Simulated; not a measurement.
CH$_{2}$ClF: field-gradient calculation

The run: field-gradient calculation of CH$_{2}$ClF (P2₁, 10 atoms in the cell). Method and program: DFT, r2SCAN, plane-wave PAW, default files, scalar-relativistic, no spin polarisation.

It belongs to a series of runs on one base structure; here: functional r2SCAN at the relaxed positions. Figures and captions count atoms from 1; the log counts them from 0 in places.

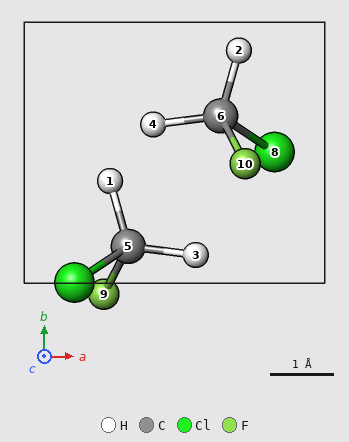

The input geometry (ball-and-stick view of the cell of the calculation, along the c axis; atoms are numbered from 1 in the order of the input). Near neighbours in the crystal (not all of them lie inside the picture): H has 1 C at 1.09 Å; C has 1 Cl at 1.79 Å, 1 F at 1.38 Å and 2 H at 1.09 Å; Cl has 1 C at 1.79 Å; F has 1 C at 1.38 Å.

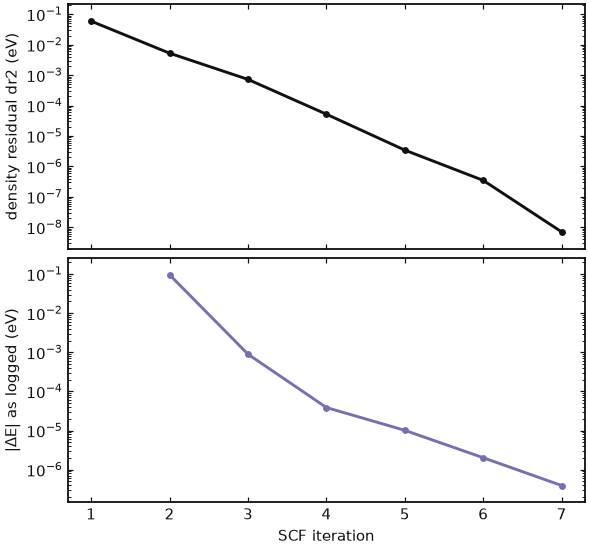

Convergence of the self-consistent field: density residual dr2 and size of the energy change against the SCF iteration. The residual falls at every step.

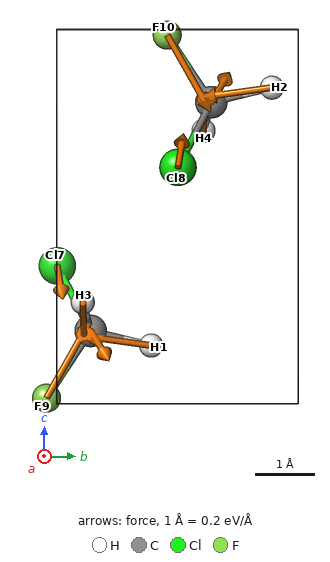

Forces on the atoms as orange arrows (ball-and-stick view of the cell of the calculation, along the a axis; atoms are numbered from 1 in the order of the input). The largest act on F9, F10 (0.31 eV/Å); H3, H4 (0.27 eV/Å); H1, H2 (0.25 eV/Å); C5, C6 (0.18 eV/Å), among others. The geometry is not a stationary point of this energy.

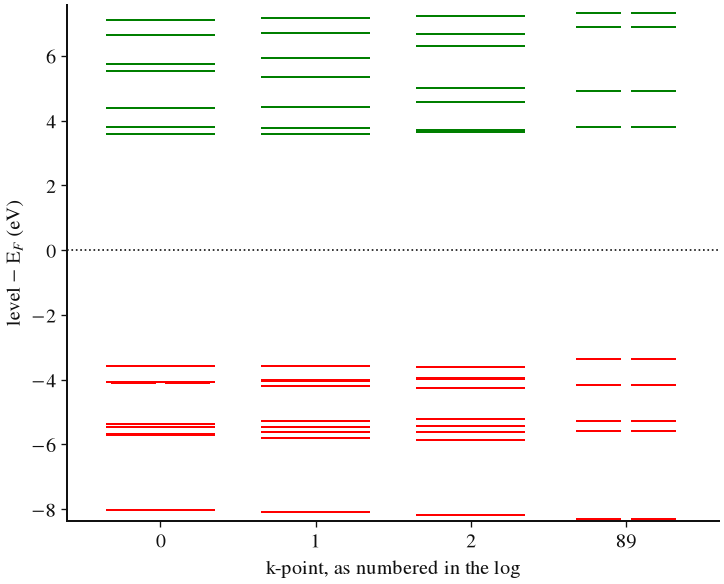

Kohn–Sham levels near the Fermi level (dotted) at the few k-points that the log prints; levels within 0.02 eV of each other stand side by side. Among these points the highest filled and lowest empty levels are 6.93 eV apart; the gap on the full mesh, 6.60 eV, has an edge at a point that isn't printed.

These pictures come from the run below.

**Input**
```yaml
crystal:
  lattice:
    - [5.0206, 0.0, 0.0]
    - [0.0, 4.1477, 0.0]
    - [-2.1143188253, 0.0, 6.4288463713]
  atoms:
    - { symbol: H, position: [0.2853525811, 0.3914279721, 0.1553445371] }
    - { symbol: H, position: [0.7146474189, 0.8914279721, 0.8446554629] }
    - { symbol: H, position: [0.5708504116, 0.107954202, 0.2708697852] }
    - { symbol: H, position: [0.4291495884, 0.607954202, 0.7291302148] }
    - { symbol: C, position: [0.3461262083, 0.1407604901, 0.1942615862] }
    - { symbol: C, position: [0.6538737917, 0.6407604901, 0.8057384138] }
    - { symbol: Cl, position: [0.1665084209, 0.00250962, 0.3683370235] }
    - { symbol: Cl, position: [0.8334915791, 0.50250962, 0.6316629765] }
    - { symbol: F, position: [0.2645527626, 0.9578477158, 0.0150006437] }
    - { symbol: F, position: [0.7354472374, 0.4578477158, 0.9849993563] }
kpoints:
  mp_grid: { grid: [7, 8, 5] }
scf:
  occupations: { method: fermi_dirac, width: 0.05 }
hamiltonian:
  xc: r2scan
  pseudopotentials: { kind: paw }
output:
  forces: true
  stress: true
  populations: true
  efg:
    quadrupole_moments_barn: { H: 0.00285783, Cl: -0.08112 }
    contact_densities: true
```

Launch command:
```bash
dft run input.yaml --threads 1 --pin off --max-ram 3072MiB --backend cpu --events-out ev --progress --plain --runs-dir out
```

**Output**
```
Engine: dft, aarch64-unknown-linux-gnu
Pseudopotentials: kind: paw
Pseudopotential: H, paw, valence charge 1, recommended cutoff 500 eV (meta_gga), H.paw
Pseudopotential: C, paw, valence charge 4, recommended cutoff 500 eV (meta_gga), C.paw
Pseudopotential: Cl, paw, valence charge 7, recommended cutoff 500 eV (meta_gga), Cl.paw
Pseudopotential: F, paw, valence charge 7, recommended cutoff 500 eV (meta_gga), F.paw
Functional definition: r2SCAN
  parameter k0 = 0.174
  parameter k1 = 0.065
  parameter a1 = 4.9479
  exchange = r2scan_x(k0 = k0, k1 = k1, a1 = a1)
  correlation = r2scan_c
Crystal: 10 atoms, lattice volume = 133.874 Å³
Basis set: ecut = 500 eV, 3397 PW (Γ), exchange–correlation on 160×128×200 points (64 copies of the dense FFT grid, shifted against one another)
Bands: 30, of which v1, the nominal top of the filled ones, is band 20 counted from 1 (19 counted from 0)
Symmetry: 2 space group operations
Space group: P21 (ITA 4), of the structure as read, at distance tolerance 5.1e-5 Å
k-points: 90 of 280 (time reversal used)
Non-local potential: H, projectors of the file, l = 0: 2, l = 1: 1
Non-local potential: C, projectors of the file, l = 0: 2, l = 1: 2, l = 2: 1
Non-local potential: Cl, projectors of the file, l = 0: 2, l = 1: 2, l = 2: 2
Non-local potential: F, projectors of the file, l = 0: 2, l = 1: 2, l = 2: 1
PAW form: soft (Blöchl's): semilocal exchange-correlation on the pseudo side does not see the compensation charge
PAW frozen core: C, regenerated for the run's functional (the file was generated under x = pbe(κ = 0.804, μ = 0.2195149727645171), c = pbe(β = 0.06672455060314922))
PAW frozen core: Cl, regenerated for the run's functional (the file was generated under x = pbe(κ = 0.804, μ = 0.2195149727645171), c = pbe(β = 0.06672455060314922))
PAW frozen core: F, regenerated for the run's functional (the file was generated under x = pbe(κ = 0.804, μ = 0.2195149727645171), c = pbe(β = 0.06672455060314922))
PAW one-centre angular grid: H, 302 points (default); XC on 160 Gauss nodes
PAW one-centre angular grid: C, 302 points (default); XC on 239 of its mesh's 2573 points in the sphere
PAW one-centre angular grid: Cl, 302 points (default); XC on 160 Gauss nodes
PAW one-centre angular grid: F, 302 points (default); XC on 160 Gauss nodes
Initial density: superposition of atomic densities (neutral atoms: chi_scale 0, normalization atom), corrected by the library's trained network
Initial wavefunctions: pseudopotential atomic-orbital guess
Functional: x = r2scan, c = r2scan; τ floored in thin density (d = 2e-4 eV/Å³)
SCF iter   1: F=—  HF=-4354.646777 eV  |F-HF|=—  |Δ(HF+E_count)|=         —  Δρ=7.44e-3  dr2=5.95e-2  dr2_τ=4.43e-1  ethr=1.77e-3  ⟨swp⟩=6.0  Hψ=13662  notcnv=0  defer=32
preconditioner: auto → Resta (q_TF=auto, 2.231 Å⁻¹)  ε∞=2.7  [insulator: Δε(μ)=6.585 eV  Ē_g=14.846 eV  σ=0.050 eV  W_gap=1.00  n_scr=26 (ndim 8)  ℏωp=19.3 eV  f_vac=0.109  D(μ)=0.00/eV (n_scr^D=0)  ε∞_Penn≈2.7]
SCF iter   2: F=—  HF=-4354.550524 eV  |F-HF|=—  |Δ(HF+E_count)|=   9.63e-2  Δρ=3.20e-3  dr2=5.26e-3  dr2_τ=1.38e-3  ethr=1.49e-4  ⟨swp⟩=2.4  Hψ=5828  notcnv=0  defer=359
SCF iter   3: F=—  HF=-4354.549628 eV  |F-HF|=—  |Δ(HF+E_count)|=   8.95e-4  Δρ=1.15e-3  dr2=7.24e-4  dr2_τ=9.47e-5  ethr=1.32e-5  ⟨swp⟩=2.1  Hψ=3592  notcnv=0  defer=359
SCF iter   4: F=—  HF=-4354.549667 eV  |F-HF|=—  |Δ(HF+E_count)|=   3.87e-5  Δρ=2.88e-4  dr2=5.20e-5  dr2_τ=6.03e-6  ethr=1.81e-6  ⟨swp⟩=2.5  Hψ=4157  notcnv=0  defer=359
SCF iter   5: F=—  HF=-4354.549677 eV  |F-HF|=—  |Δ(HF+E_count)|=   1.01e-5  Δρ=5.69e-5  dr2=3.43e-6  dr2_τ=7.22e-7  ethr=1.30e-7  ⟨swp⟩=2.9  Hψ=4111  notcnv=0  defer=359
SCF iter   6: F=—  HF=-4354.549679 eV  |F-HF|=—  |Δ(HF+E_count)|=   2.01e-6  Δρ=1.99e-5  dr2=3.47e-7  dr2_τ=3.09e-8  ethr=8.57e-9  ⟨swp⟩=2.3  Hψ=4190  notcnv=0  defer=359
SCF iter   7: F=-4354.549679 eV  HF=-4354.549679 eV  |F-HF|=9.68e-9  |Δ(HF+E_count)|=   3.91e-7  Δρ=2.38e-6  dr2=7.04e-9  dr2_τ=5.86e-10  ethr=2.50e-10  ⟨swp⟩=11.5  Hψ=13904  notcnv=0
SCF 1 converged in 7 iterations: F = -4354.549679 eV  dr2 = 7.04e-9
  greatest PAW one-centre occupation: 0.935 electrons in one spin orbital (limit 2), on the F atom at site 9 (counted from 0), in its partial waves of l = 0
SCF converged after 7 iterations
Free energy (F): -4354.549679 eV
Harris-Foulkes:  -4354.549679 eV  (|F-HF|=9.68e-9)
Internal energy: -4354.549679 eV  (E = F + TS)
E sigma→0 (E₀):  -4354.549679 eV
Fermi energy:    2.279144 eV
--- Per-component energies (eV) ---
  E_band       = -331.807880
  E_kinetic    = 966.835575
  E_local      = -2748.681485  (includes V_loc(G=0)·N_el)
  E_nonlocal   = 261.927082
  E_hartree    = 984.623754
  E_xc         = -493.119567
  E_vxc        = -678.840426  (∫ρ·V_xc dr)
  E_paw        = -1941.909613  (= ΣΔE_a)
  E_vpaw       = -144.341182  (= ΣTr[D̂ρ^β])
  E_aug_tail   = 0.000179  (compensation charges beyond the density's cutoff)
  E_vtau       = 42.045639  (kinetic-family band-sum trace: ∫τ·v_τ [+ j·A + Jᵃ·Aᵃ] dr)
  E_ewald      = -1383.840460
  E_core_change = -0.385144  (= ΣΔE_core)
  E_smearing   = -0.000000  (= −TS)
  E_closure    = 0.000000  (closes the sum)
  Σ components = -4354.549679   (vs F -4354.549679, Δ=0.00e0)
--- Forces (eV/Å), atoms counted from 1 ---
  atom   1  H      0.03868213    -0.24040901     0.03348077
  atom   2  H     -0.03868213    -0.24040901    -0.03348077
  atom   3  H     -0.23557511     0.00481071    -0.13442843
  atom   4  H      0.23557511     0.00481071     0.13442843
  atom   5  C      0.13465633     0.06389186    -0.10494184
  atom   6  C     -0.13465633     0.06389186     0.10494184
  atom   7  Cl     0.10545474     0.01944266    -0.11801185
  atom   8  Cl    -0.10545474     0.01944266     0.11801185
  atom   9  F     -0.02386666     0.15231659     0.26892681
  atom  10  F      0.02386666     0.15231659    -0.26892681
  max |Σ_I F_I| component: 1.06e-4 eV/Å
--- Stress (GPa, compression-positive) ---
       -0.594498      -0.000000      -0.078981
       -0.000000      -0.722591       0.000000
       -0.078986       0.000000      -0.949376
  P = ⅓ Tr σ = -0.7555 GPa (-7.555 kbar)
--- PAW observables at the nuclei: V_zz in 10²¹ V/m², potentials from the cell's mean, atoms counted from 1 ---
  atom   1  H  V_zz =    +2.573120   η = 0.0646   by run symmetry: allowed   C_q = +0.1778 MHz
            electrostatic potential = -36.097069 V   contact ρ = 3.256436 e/Å³
  atom   2  H  V_zz =    +2.573120   η = 0.0646   by run symmetry: allowed   C_q = +0.1778 MHz
            electrostatic potential = -36.097069 V   contact ρ = 3.256436 e/Å³
  atom   3  H  V_zz =    +2.558508   η = 0.0600   by run symmetry: allowed   C_q = +0.1768 MHz
            electrostatic potential = -36.087914 V   contact ρ = 3.256241 e/Å³
  atom   4  H  V_zz =    +2.558508   η = 0.0600   by run symmetry: allowed   C_q = +0.1768 MHz
            electrostatic potential = -36.087914 V   contact ρ = 3.256241 e/Å³
  atom   5  C  V_zz =    -5.577456   η = 0.7345   by run symmetry: allowed
            electrostatic potential = -404.856909 V   contact ρ = 865.028890 e/Å³
  atom   6  C  V_zz =    -5.577456   η = 0.7345   by run symmetry: allowed
            electrostatic potential = -404.856909 V   contact ρ = 865.028890 e/Å³
  atom   7  Cl V_zz =   +34.171362   η = 0.0942   by run symmetry: allowed   C_q = -67.0262 MHz
            electrostatic potential = -1769.217609 V   contact ρ = 24062.817531 e/Å³
  atom   8  Cl V_zz =   +34.171362   η = 0.0942   by run symmetry: allowed   C_q = -67.0262 MHz
            electrostatic potential = -1769.217609 V   contact ρ = 24062.817531 e/Å³
  atom   9  F  V_zz =   +28.657416   η = 0.1161   by run symmetry: allowed
            electrostatic potential = -731.031426 V   contact ρ = 3121.906361 e/Å³
  atom  10  F  V_zz =   +28.657416   η = 0.1161   by run symmetry: allowed
            electrostatic potential = -731.031426 V   contact ρ = 3121.906361 e/Å³
--- Band table (eV; the first three rows and the last of 90) ---
  k-point 0: bands = ["-26.0415", "-25.9307", "-16.3357", "-16.1324", "-11.3245", "-11.0657", "-7.2298", "-6.9144", "-6.8229", "-6.5413", "-6.1455", "-5.7569", "-3.4188", "-3.3980", "-3.1743", "-3.0800", "-1.8338", "-1.8205", "-1.7779", "-1.3005", "5.8564", "6.0745", "6.6802", "7.8205", "8.0452", "8.9375", "9.3809", "10.3386", "10.4902", "11.8808"]
  k-point 1: bands = ["-26.0414", "-25.9307", "-16.3582", "-16.1102", "-11.3102", "-11.0747", "-7.2075", "-6.9114", "-6.8190", "-6.5455", "-6.1441", "-5.8128", "-3.5207", "-3.3387", "-3.1862", "-3.0106", "-1.9307", "-1.7527", "-1.7226", "-1.3123", "5.8716", "6.0584", "6.7149", "7.6307", "8.2235", "8.9765", "9.4423", "10.0661", "10.8377", "11.7893"]
  k-point 2: bands = ["-26.0411", "-25.9309", "-16.3879", "-16.0812", "-11.2836", "-11.0927", "-7.1838", "-6.8682", "-6.8214", "-6.5605", "-6.1524", "-5.9012", "-3.5915", "-3.3515", "-3.1447", "-2.9482", "-1.9819", "-1.7026", "-1.6738", "-1.3329", "5.9220", "5.9986", "6.8474", "7.3028", "8.5824", "8.9435", "9.5215", "9.9275", "11.0893", "11.5055"]
  k-point 89: bands = ["-25.9766", "-25.9766", "-16.1491", "-16.1491", "-11.3885", "-11.3885", "-7.1271", "-7.1271", "-6.9963", "-6.9963", "-6.0129", "-6.0129", "-3.2997", "-3.2997", "-2.9905", "-2.9905", "-1.8915", "-1.8915", "-1.0749", "-1.0749", "6.0793", "6.0793", "7.2093", "7.2093", "9.1674", "9.1674", "9.5968", "9.5968", "10.5823", "10.5823"]
--- Löwdin populations: 10 sites ---
  site symbol       q [e]
     0      H      0.7757
     1      H      0.7757
     2      H      0.7780
     3      H      0.7780
     4      C      3.8934
     5      C      3.8934
     6     Cl      7.0650
     7     Cl      7.0650
     8      F      7.2756
     9      F      7.2756
  spilling = 0.010621 (of n_electrons = 40.000000)
```

**File populations.tsv**
```
# site	symbol	l	j	q
# orbitals = lowdin
# n_electrons = 40.000000
# spilling = 0.010621
0	H	0_1S	-	0.775669
1	H	0_1S	-	0.775669
2	H	0_1S	-	0.777997
3	H	0_1S	-	0.777997
4	C	0_2S	-	1.063230
4	C	1_2P	-	2.830121
5	C	0_2S	-	1.063230
5	C	1_2P	-	2.830121
6	Cl	0_3S	-	1.867456
6	Cl	1_3P	-	5.197553
7	Cl	0_3S	-	1.867456
7	Cl	1_3P	-	5.197553
8	F	0_2S	-	1.847515
8	F	1_2P	-	5.428043
9	F	0_2S	-	1.847515
9	F	1_2P	-	5.428043
```

**Results in brief**

| quantity | value |
| --- | --- |
| outcome | converged |
| space group (tolerance 0.01 Å) | P2₁ (4) |
| electrons treated | 40 |
| free energy | −4354.5497 eV |
| Fermi energy | 2.279 eV |
| gap on the k-point mesh | 6.60 eV |
| pressure | −0.76 GPa |
| field gradient V_zz (10²¹ V/m²) | H 2.57, H 2.57, H 2.56, H 2.56, C −5.58, C −5.58, Cl 34.17, Cl 34.17 (the first 8 of 10 sites) |
| largest force (length of the vector) | 0.310 eV/Å |
| hardware | 1 thread of Arm Neoverse V2, 112 GiB of memory available, shared host |
| wall time | 87 s |
| peak memory | 0.78 GiB |
